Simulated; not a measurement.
# LuCuTe2: complex band structure

Wanted: the complex bands of LuCuTe2 across its gap.

Main program and level: unnamed code; PBE DFT, plane waves, PAW files, in the first sound run; inputs show where later runs differ.

### Step 1. The starting structure

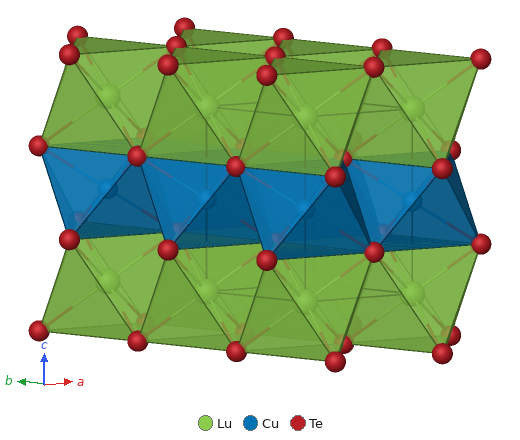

The starting structure, seen from a free direction (lutetium green, copper blue, tellurium red). 1×2×1 cells are drawn. Some periodic images of atoms are drawn too.

As a file:

```cif
data_structure
_symmetry_space_group_name_H-M 'P-3m1'
_symmetry_Int_Tables_number 164
_cell_length_a 4.2182
_cell_length_b 4.2182
_cell_length_c 6.6365
_cell_angle_alpha 90.000
_cell_angle_beta 90.000
_cell_angle_gamma 120.000
_cell_volume 102.27
loop_
_atom_site_label
_atom_site_type_symbol
_atom_site_symmetry_multiplicity
_atom_site_Wyckoff_symbol
_atom_site_fract_x
_atom_site_fract_y
_atom_site_fract_z
_atom_site_occupancy
Lu1 Lu 1 a 0.00000 0.00000 0.00000 1
Cu1 Cu 1 b 0.00000 0.00000 0.50000 1
Te1 Te 2 d 0.33333 0.66667 0.27225 1
```

### Step 2. The bulk crystal and its band edges

The energy window and the wavevectors of the next steps follow from the band edges, so these are searched first, off the mesh as well.

input.yaml

```yaml
crystal:
  lattice:
    - [4.2182336522, 0.0, 0.0]
    - [-2.1091168261, 3.6530975019, 0.0]
    - [0.0, 0.0, 6.636499]
  atoms:
    - { symbol: Lu, position: [0.0, 0.0, 0.0] }
    - { symbol: Cu, position: [0.0, 0.0, 0.5] }
    - { symbol: Te, position: [0.3333333333, 0.6666666667, 0.272253] }
    - { symbol: Te, position: [0.6666666667, 0.3333333333, 0.727747] }
kpoints:
  mp_grid: { grid: [6, 6, 4] }
  band_path: { path: [VBM, CBM], npoints: 30 }
scf:
  occupations: { method: fixed }
hamiltonian:
  xc: pbe
output:
  eigenvalues: true
```

On the command line:

```sh
dft run input.yaml --threads 2 --pin off --max-ram 4096MiB --backend cpu --events-out ev --progress --plain --runs-dir out
```

Numbers of over 12 decimals in the logs are rounded to 6 here.

The log of the run:

```text
Engine: dft, aarch64-unknown-linux-gnu
Pseudopotentials: kind: paw
Pseudopotential: Lu, paw, valence charge 25, recommended cutoff 420 eV (normal), Lu.paw
Pseudopotential: Cu, paw, valence charge 19, recommended cutoff 420 eV (normal), Cu.paw
Pseudopotential: Te, paw, valence charge 16, recommended cutoff 420 eV (normal), Te.paw
Functional definition: PBE
  parameter kappa = 0.804
  parameter beta = 0.066725
  exchange = pbe_x(kappa = kappa, mu = beta*pi^2/3)
  correlation = pbe_c(beta = beta)
Crystal: 4 atoms, lattice volume = 102.266 Å³
Basis set: ecut = 420 eV, 1949 PW (Γ)
Bands: 46, of which v1, the nominal top of the filled ones, is band 38 counted from 1 (37 counted from 0)
Symmetry: 12 space group operations
Space group: P-3m1 (ITA 164), of the structure as read, at distance tolerance 4.7e-5 Å
k-points: 24 of 144
Non-local potential: Lu, projectors of the file, l = 0: 3, l = 1: 2, l = 2: 2, l = 3: 3
Non-local potential: Cu, projectors of the file, l = 0: 3, l = 1: 2, l = 2: 3, l = 3: 1
Non-local potential: Te, projectors of the file, l = 0: 2, l = 1: 2, l = 2: 2, l = 3: 2
PAW form: soft (Blöchl's): semilocal exchange-correlation on the pseudo side does not see the compensation charge
PAW one-centre angular grid: Lu, 590 points (default); XC on 64 Gauss nodes
PAW one-centre angular grid: Cu, 590 points (default); XC on 64 Gauss nodes
PAW one-centre angular grid: Te, 590 points (default); XC on 64 Gauss nodes
Initial density: superposition of atomic densities (neutral atoms: chi_scale 0, normalization atom), corrected by the library's trained network
Initial wavefunctions: pseudopotential atomic-orbital guess
Functional: x = pbe(κ = 0.804, μ = 0.219515), c = pbe(β = 0.066725)
SCF iter   1: F=—  HF=-35320.478162 eV  |F-HF|=—  |Δ(HF+E_count)|=         —  Δρ=3.13e-3  dr2=1.61e-2  ethr=1.77e-3  ⟨swp⟩=5.1  Hψ=4054  notcnv=0  defer=110
preconditioner: auto → Resta (q_TF=auto, 2.597 Å⁻¹)  ε∞=9.4  [insulator: Δε(μ)=0.379 eV  Ē_g=8.023 eV  n_scr=34 (ndim 8)  ℏωp=23.2 eV  f_vac=0.022  ε∞_Penn≈9.4]
SCF iter   2: F=—  HF=-35320.473496 eV  |F-HF|=—  |Δ(HF+E_count)|=   4.67e-3  Δρ=2.67e-3  dr2=4.27e-3  ethr=2.12e-5  ⟨swp⟩=3.2  Hψ=2691  notcnv=0  defer=139
SCF iter   3: F=—  HF=-35320.472276 eV  |F-HF|=—  |Δ(HF+E_count)|=   1.22e-3  Δρ=9.49e-4  dr2=1.59e-3  ethr=5.62e-6  ⟨swp⟩=2.6  Hψ=2019  notcnv=0  defer=138
SCF iter   4: F=—  HF=-35320.472264 eV  |F-HF|=—  |Δ(HF+E_count)|=   1.19e-5  Δρ=4.26e-4  dr2=1.40e-4  ethr=2.09e-6  ⟨swp⟩=2.4  Hψ=1833  notcnv=0  defer=138
SCF iter   5: F=—  HF=-35320.472236 eV  |F-HF|=—  |Δ(HF+E_count)|=   2.76e-5  Δρ=2.16e-4  dr2=4.93e-5  ethr=1.84e-7  ⟨swp⟩=2.0  Hψ=1904  notcnv=0  defer=88
SCF iter   6: F=—  HF=-35320.472260 eV  |F-HF|=—  |Δ(HF+E_count)|=   2.36e-5  Δρ=9.10e-5  dr2=9.59e-6  ethr=6.49e-8  ⟨swp⟩=2.0  Hψ=1573  notcnv=0  defer=60
SCF iter   7: F=—  HF=-35320.472259 eV  |F-HF|=—  |Δ(HF+E_count)|=   6.82e-7  Δρ=4.60e-5  dr2=2.04e-6  ethr=1.26e-8  ⟨swp⟩=2.1  Hψ=1918  notcnv=0  defer=62
SCF iter   8: F=—  HF=-35320.472260 eV  |F-HF|=—  |Δ(HF+E_count)|=   5.40e-7  Δρ=1.04e-5  dr2=1.54e-7  ethr=2.69e-9  ⟨swp⟩=2.2  Hψ=1886  notcnv=0  defer=63
SCF iter   9: F=—  HF=-35320.472260 eV  |F-HF|=—  |Δ(HF+E_count)|=   7.27e-8  Δρ=5.99e-6  dr2=2.51e-8  ethr=1.32e-10  ⟨swp⟩=12.5  Hψ=5929  notcnv=0
SCF iter  10: F=-35320.472260 eV  HF=-35320.472260 eV  |F-HF|=2.60e-9  |Δ(HF+E_count)|=   1.20e-8  Δρ=1.42e-6  dr2=1.87e-9  ethr=3.31e-11  ⟨swp⟩=4.0  Hψ=2983  notcnv=0
SCF 1 converged in 10 iterations: F = -35320.472260 eV  dr2 = 1.87e-9
  greatest PAW one-centre occupation: 1.000 electrons in one spin orbital (limit 2), on the Cu atom at site 1 (counted from 0), in its partial waves of l = 0
NSCF: frozen V_eff on 34 k-points
NSCF: frozen V_eff on 34 k-points
[...]
SCF converged after 10 iterations
Free energy (F): -35320.472260 eV
Harris-Foulkes:  -35320.472260 eV  (|F-HF|=2.60e-9)
Internal energy: -35320.472260 eV  (E = F + TS)
E sigma→0 (E₀):  -35320.472260 eV
Fermi energy:    11.987583 eV
--- Per-component energies (eV) ---
  E_band       = -923.605364
  E_kinetic    = 1080.067018
  E_local      = -14452.380355  (includes V_loc(G=0)·N_el)
  E_nonlocal   = 358.850179
  E_hartree    = 6775.842191
  E_xc         = -555.280193
  E_vxc        = -580.868190  (∫ρ·V_xc dr)
  E_paw        = -18373.813879  (= ΣΔE_a)
  E_vpaw       = -880.960297  (= ΣTr[D̂ρ^β])
  E_aug_tail   = -0.000057  (compensation charges beyond the density's cutoff)
  E_ewald      = -10153.757164
  E_smearing   = -0.000000  (= −TS)
  E_closure    = 0.000000  (closes the sum)
  Σ components = -35320.472260   (vs F -35320.472260, Δ=0.00e0)
--- Band table (eV; the first three rows and the last of 24) ---
  k-point 0: bands = [... 34 lower, 10.7857, 11.2158, 11.2158, 11.6480, 13.5372, 13.9427, 13.9427, 14.1643, ... 4 higher]
  k-point 1: bands = [... 34 lower, 10.2535, 10.4342, 11.6953, 11.6953, 13.3494, 13.7582, 13.7582, 14.7419, ... 4 higher]
  k-point 2: bands = [... 34 lower, 9.8786, 9.8786, 11.9876, 11.9876, 13.1072, 13.5460, 13.5460, 15.1946, ... 4 higher]
  k-point 23: bands = [... 34 lower, 9.9167, 9.9167, 10.9783, 10.9783, 14.0016, 14.1763, 14.1763, 15.3715, ... 4 higher]
```

Wall time 50 s (2 threads of Arm Neoverse N1, shared host); peak memory 0.43 GiB.

The column dr2 measures how far the density is from self-consistency, as an energy; F and HF (Harris–Foulkes) agree once it is small.

This step gave:

```
free energy         : -35320.4723 eV
Fermi energy        : 11.99 eV
gap on the k-mesh   : 0.3384 eV
gap on path         : 0.3076 eV, by band count; negative where bands overlap
direct gap on path  : 0.9357 eV
edge places on path : 0, 0.8377 1/A along the path
```

The electronic bands at the labelled points (eV, zero at the Fermi level (highest filled level under fixed occupations); v1 is the highest filled band, c1 the lowest empty one):

```tsv
point	v4	v3	v2	v1	c1	c2	c3	c4
VBM	-2.11	-2.11	0.00	0.00	1.12	1.56	1.56	3.21
CBM	-2.15	-2.14	-0.80	-0.63	0.31	1.64	2.99	3.35
```

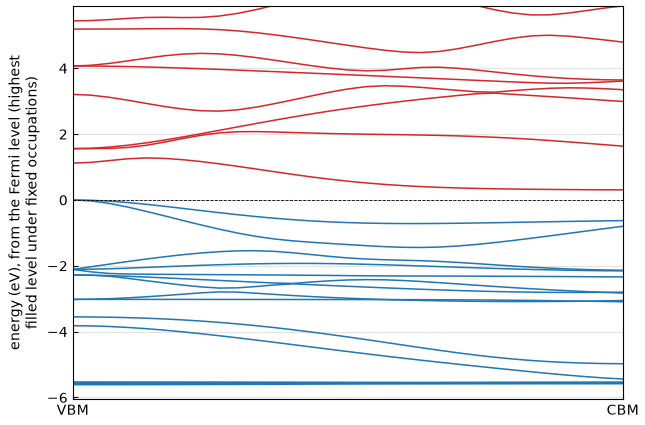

Electronic bands along the path; lines of filled and empty bands in two colours.

The searched edges give 0.308 eV, under the 0.338 eV of the mesh, which misses an edge.

### Step 3. Decaying states in the gap, plane (100), k-mesh 6×4×6

This step: PBE DFT, plane waves, PAW files; complex bands by layer matching along the plane's normal.

The same crystal is laid in a cell whose first two vectors span the (100) plane (indices of the standard conventional cell, whose axes can be ordered otherwise than in the bulk input). At fixed energy and wavevector in the plane the solver finds all kz, real and complex. A few wavevectors are listed, (0, 0), (0, -0.3698) and (0.4818, -0.3698) in units of the plane's reciprocal vectors; the slowest state needn't be among them.

input.yaml

```yaml
crystal:
  lattice:
    - [4.2182336522, 0.0, 0.0]
    - [0.0, 6.636499, 0.0]
    - [-2.1091168261, 0.0, 3.6530975019]
  atoms:
    - { symbol: Lu, position: [0.0, 0.0, 0.0] }
    - { symbol: Cu, position: [0.0, 0.5, 0.0] }
    - { symbol: Te, position: [0.6666666667, 0.727747, 0.3333333333] }
    - { symbol: Te, position: [0.3333333333, 0.272253, 0.6666666667] }
kpoints:
  mp_grid: { grid: [6, 4, 6] }
scf:
  occupations: { method: fixed }
hamiltonian:
  xc: pbe
output:
  eigenvalues: true
  transmission:
    leads: [[0, 0]]
    kpoints: [[0.0, 0.0], [0.0, -0.3698], [0.4818, -0.3698]]
    e_range: [-1.0, 1.31]
    de: 0.06
```

The log of the run:

```text
[...]
Crystal: 4 atoms, lattice volume = 102.266 Å³
Basis set: ecut = 420 eV, 1949 PW (Γ)
Bands: 46, of which v1, the nominal top of the filled ones, is band 38 counted from 1 (37 counted from 0)
Symmetry: 12 space group operations
[...]
k-points: 24 of 144
[...]
SCF iter   1: F=—  HF=-35320.476776 eV  |F-HF|=—  |Δ(HF+E_count)|=         —  Δρ=3.16e-3  dr2=1.63e-2  ethr=1.77e-3  ⟨swp⟩=5.0  Hψ=4165  notcnv=0  defer=109
[...]
SCF iter  10: F=-35320.472260 eV  HF=-35320.472260 eV  |F-HF|=2.71e-9  |Δ(HF+E_count)|=   2.73e-8  Δρ=1.43e-6  dr2=1.46e-9  ethr=4.48e-11  ⟨swp⟩=4.0  Hψ=3444  notcnv=0
SCF 1 converged in 10 iterations: F = -35320.472260 eV  dr2 = 1.46e-9
[...]
transmission: 6 of 18 steps passed
transmission: 12 of 18 steps passed
transmission: 18 of 18 steps passed
SCF converged after 10 iterations
Free energy (F): -35320.472260 eV
[...]
Internal energy: -35320.472260 eV  (E = F + TS)
E sigma→0 (E₀):  -35320.472260 eV
Fermi energy:    11.987573 eV
[...]
--- Band table (eV; the first three rows and the last of 24) ---
  k-point 0: bands = [... 34 lower, 10.7857, 11.2158, 11.2158, 11.6480, 13.5372, 13.9427, 13.9427, 14.1643, ... 4 higher]
  k-point 1: bands = [... 34 lower, 10.2082, 10.5418, 11.1381, 11.7010, 13.2953, 14.2031, 14.2610, 15.0937, ... 4 higher]
  k-point 2: bands = [... 34 lower, 9.9323, 10.0886, 10.9656, 11.0449, 12.5908, 14.7364, 14.7912, 15.3122, ... 4 higher]
  k-point 23: bands = [... 34 lower, 9.9167, 9.9167, 10.9782, 10.9782, 14.0016, 14.1763, 14.1763, 15.3715, ... 4 higher]
--- Transmission ---
  basis      : 245 plane waves across, 6 finite elements along
  points     : 3, as listed
  energies   : 39 from -1.000000 to 1.280000 eV about the Fermi level, 0.060000 eV apart; the leads are filled to 0.169194 eV, and channels, transmission and decay are at 0.140000 eV
  crystal 0  : Te2Lu1Cu1, at the sites [0, 0], period 3.6531 Å: whole cells are its period
    offset         : up to 0.0000 Å between an atom of the period and one for which it stands
    channels       : 0.000000e0 a spin
    conductance    : none, the energies end too early or step too widely for 300 K: set another output.transmission.e_range or a lower de, or, where they end at an eighth of basis.ecutwfc, a higher one
    slowest decay  : 0.0710 /Å at (0.0000, -0.3698)
```

Wall time 3 min (2 threads); peak memory 0.66 GiB; 3.1 min of CPU time.

This step gave:

```
level to which the leads are filled                       : 0.1692 eV from the Fermi level
decay constant at the filling level, zone centre          : 0.1239 Å⁻¹
decay constant at the filling level, slowest listed point : 0.071 Å⁻¹
```

K parallel (0, 0); values up to 1.5 1/Å, a degenerate pair printed once or twice; energies at which all values exceed this have no row. Table of Im kz of the slowest decaying states by energy, zero at the highest filled level on the SCF mesh:

```tsv
energy (eV)	decay 1 (Å⁻¹)	decay 2 (Å⁻¹)	decay 3 (Å⁻¹)	decay 4 (Å⁻¹)
-1.000	0.0915	0.153	0.287	0.461
-0.820	0.112	0.398	0.454	0.733
-0.580	0.0783	0.107	0.244	0.436
-0.400	0.0834	0.289	0.423	0.505
-0.220	0.0415	0.107	0.315	0.410
0.020	0.120	0.178	0.334	0.389
0.200	0.125	0.222	0.342	0.364
0.380	0.127	0.207	0.250	0.344
0.620	0.125	0.271	0.342	0.358
0.800	0.120	0.278	0.335	0.340
0.980	0.111	0.280	0.322	0.325
1.220	0.0916	0.275	0.296	0.303
```

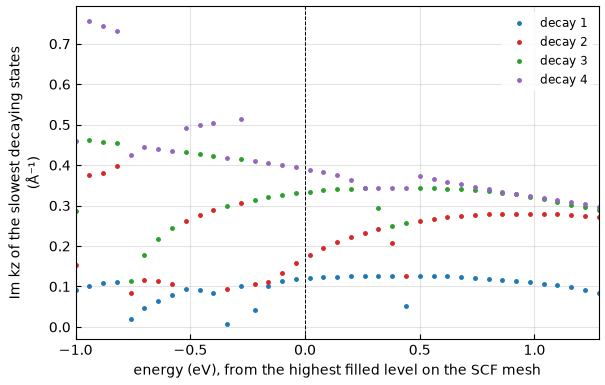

Im kz of the slowest decaying states, plotted against energy.

K parallel (0, 0). Re kz of states that move upwards against energy, zero at the highest filled level on the SCF mesh:

```tsv
energy (eV)	channel 1 (Å⁻¹)	channel 2 (Å⁻¹)	channel 3 (Å⁻¹)
-1.000	-0.566	-0.0927	-
-0.820	-0.510	-0.202	-0.0403
-0.640	-0.451	-	-
-0.460	-0.383	-	-
-0.280	-0.281	0.102	-
-0.100	-	-	-
0.020	-	-	-
0.080	-	-	-
0.200	-	-	-
0.380	-	-	-
0.560	-0.610	-	-
0.740	-0.489	-	-
0.920	-0.412	-	-
1.100	-0.350	-	-
1.280	-0.295	-	-
```

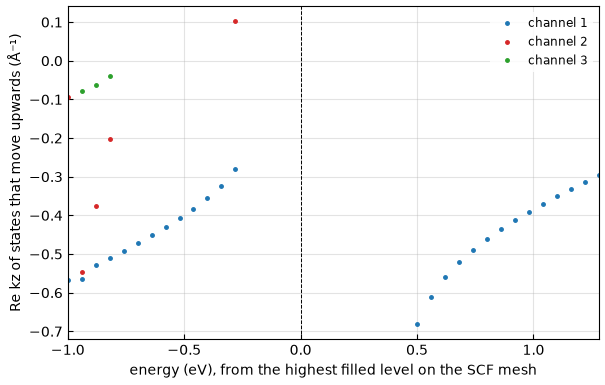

Re kz of states that move upwards, plotted against energy.

K parallel (0, -0.3698); values up to 1.5 1/Å, a degenerate pair printed once or twice; energies at which all values exceed this have no row. The Im kz of the slowest decaying states by energy, zero at the highest filled level on the SCF mesh:

```tsv
energy (eV)	decay 1 (Å⁻¹)	decay 2 (Å⁻¹)	decay 3 (Å⁻¹)	decay 4 (Å⁻¹)
-1.0000	0.197	0.200	0.300	0.369
-0.7600	0.240	0.286	0.338	0.593
-0.5200	0.273	0.286	0.332	0.536
-0.2200	0.146	0.314	0.319	0.448
0.0200	0.0498	0.0765	0.162	0.337
0.2600	0.0835	0.118	0.152	0.229
0.5000	0.0950	0.178	0.279	0.301
0.7400	0.0930	0.185	0.236	0.351
0.9800	0.0752	0.176	0.204	0.344
1.2200	0.152	0.156	0.322	0.385
```

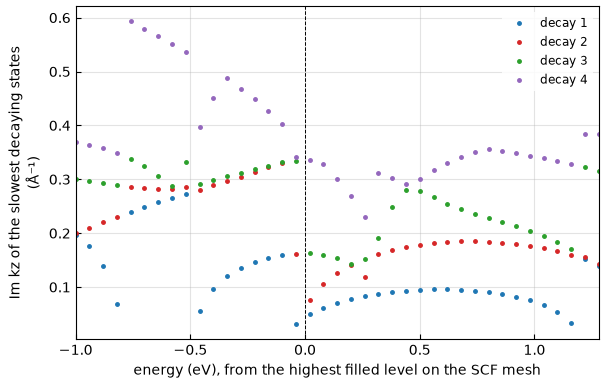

Im kz of the slowest decaying states against energy.

K parallel (0, -0.3698). Table of Re kz of states that move upwards by energy, zero at the highest filled level on the SCF mesh:

```tsv
energy (eV)	channel 1 (Å⁻¹)	channel 2 (Å⁻¹)	channel 3 (Å⁻¹)
-1.000	-0.197	0.765	-
-0.880	-0.173	0.803	-
-0.760	-0.151	0.581	0.842
-0.580	-0.805	-0.751	-0.119
-0.460	-0.438	-0.0967	-
-0.340	-0.326	-0.0735	-
-0.220	-0.245	-0.0471	-
-0.040	-0.0895	-	-
0.020	-	-	-
0.080	-	-	-
0.200	-	-	-
0.320	-0.819	-	-
0.500	-0.666	-	-
0.620	-0.589	-	-
0.740	-0.513	-	-
0.860	-0.446	-	-
1.040	-0.361	-	-
1.160	-0.305	-	-
1.280	-0.242	0.0616	-
```

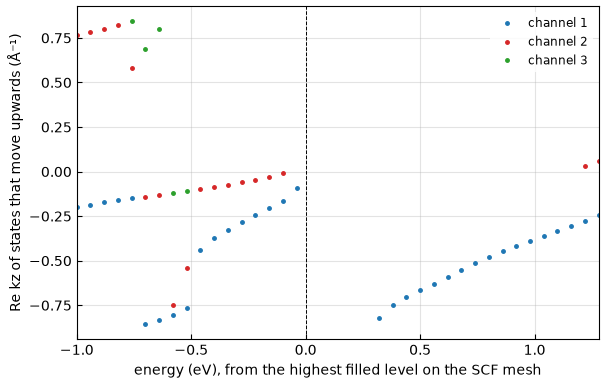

Re kz of states that move upwards against energy.

K parallel (0.4818, -0.3698); values up to 1.5 1/Å, a degenerate pair printed once or twice; energies at which all values exceed this have no row. Table of Im kz of the slowest decaying states by energy, zero at the highest filled level on the SCF mesh:

```tsv
energy (eV)	decay 1 (Å⁻¹)	decay 2 (Å⁻¹)	decay 3 (Å⁻¹)	decay 4 (Å⁻¹)
-1.0000	0.300	0.303	0.774	0.781
-0.7600	0.288	0.291	0.792	0.805
-0.5200	0.0693	0.0778	0.0793	0.138
-0.2200	0.118	0.120	0.202	0.220
0.0200	0.111	0.112	0.235	0.241
0.2600	0.0524	0.0574	0.219	0.236
0.5000	0.205	0.222	0.267	0.272
0.7400	0.189	0.206	0.269	0.274
0.9800	0.167	0.184	0.268	0.271
1.2200	0.133	0.154	0.262	0.263
```

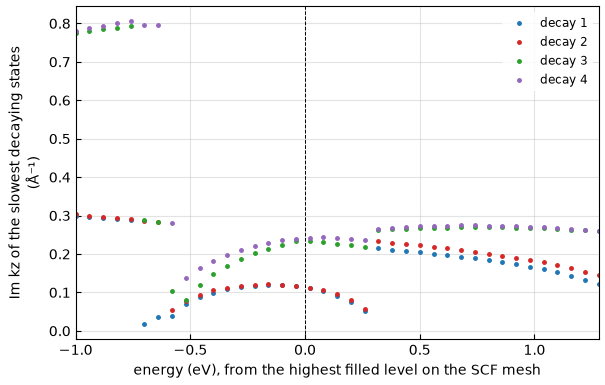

Im kz of the slowest decaying states against energy.

K parallel (0.4818, -0.3698). Table of Re kz of states that move upwards by energy, zero at the highest filled level on the SCF mesh:

```tsv
energy (eV)	channel 1 (Å⁻¹)	channel 2 (Å⁻¹)	channel 3 (Å⁻¹)	channel 4 (Å⁻¹)
-1.0000	-0.620	-0.0988	0.214	0.782
-0.7600	-0.730	-0.519	0.107	0.304
-0.5200	-	-	-	-
-0.2200	-	-	-	-
0.0200	-	-	-	-
0.2600	-	-	-	-
0.5000	-0.301	0.535	-	-
0.7400	-0.234	0.608	-	-
0.9800	-0.177	0.669	-	-
1.2200	-0.123	0.727	-	-
```

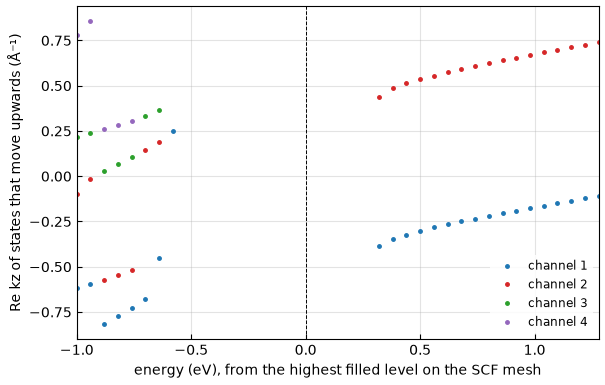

Re kz of states that move upwards, plotted against energy.

At the listed wavevectors the last open channel is at -0.04 eV and the next at +0.32 eV on the grid. At +0.14 eV, the grid energy nearest the filling level (the middle of the gap on the SCF mesh), the slowest state at the listed wavevectors decays with κ = 0.071 Å⁻¹, its amplitude falling by e over 14 Å. Through 1 nm of this crystal that state's transmission falls by exp(−2 × 0.071 Å⁻¹ × 10 Å) = 0.24.

[end of part 1 of 3]

[Logs are printed without paths, hosts, clocks, repeated set-up lines and the standing remarks that a program may print on its own settings, such as how far it seeks lower states.]

[Hosts, paths, dates, database ids (printed as entryN), source tags and the programs' standing remarks are cut or masked in the printed files.]
